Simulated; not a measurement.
# Infrared spectrum of BaZrO₃ from first principles

BaZrO₃ (space group Pm3̄m, No. 221), a = 4.148 Å. The modes were computed with LDA by linear response on a 2 × 2 × 2 mesh of wavevectors (a plane-wave cutoff of 420 eV and 6 × 6 × 6 k-points), at the computed lattice constants. Each line is drawn with a width of 10 cm⁻¹, chosen for the plot; the lines are those of transverse modes, and the longitudinal ones of polar modes lie higher.

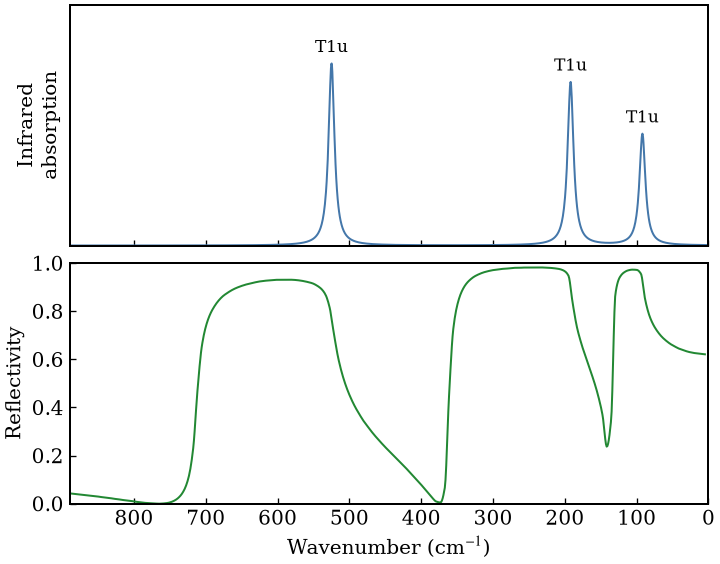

## Read from the plot

1. At which wavenumber is the strongest infrared line?
2. How many lines does the infrared spectrum show, counting those above 3 % of the strongest?

## Answers

1. 524.9 cm⁻¹.
2. Three, although there are 12 optical modes at the zone centre.

| frequency (cm⁻¹) | modes | symmetry | infrared (strongest = 100) |
| --- | --- | --- | --- |
| 92.0 | 3 | T1u | 61 |
| 167.8 | 3 | T2u | 0 |
| 192.0 | 3 | T1u | 90 |
| 524.9 | 3 | T1u | 100 |

More than 80 % of the light is reflected from about 85 to 130 cm⁻¹, from about 185 to 350 cm⁻¹ and from about 525 to 690 cm⁻¹: reststrahlen bands. The reflectivity treats each mode as an oscillator whose damping is assumed to be 2 % of its frequency. Away from the zone centre this structure has imaginary frequencies with LDA, so it isn't stable at this level.

The run (DFPT phonons, LDA, BaZrO3, 5 atoms, k-mesh 6×6×6, cutoff 420 eV, q-mesh 2×2×2) took 7.3 s on 1 × NVIDIA GB200 (shared by up to 2 runs) with 18 threads of Arm Neoverse V2, shared host.
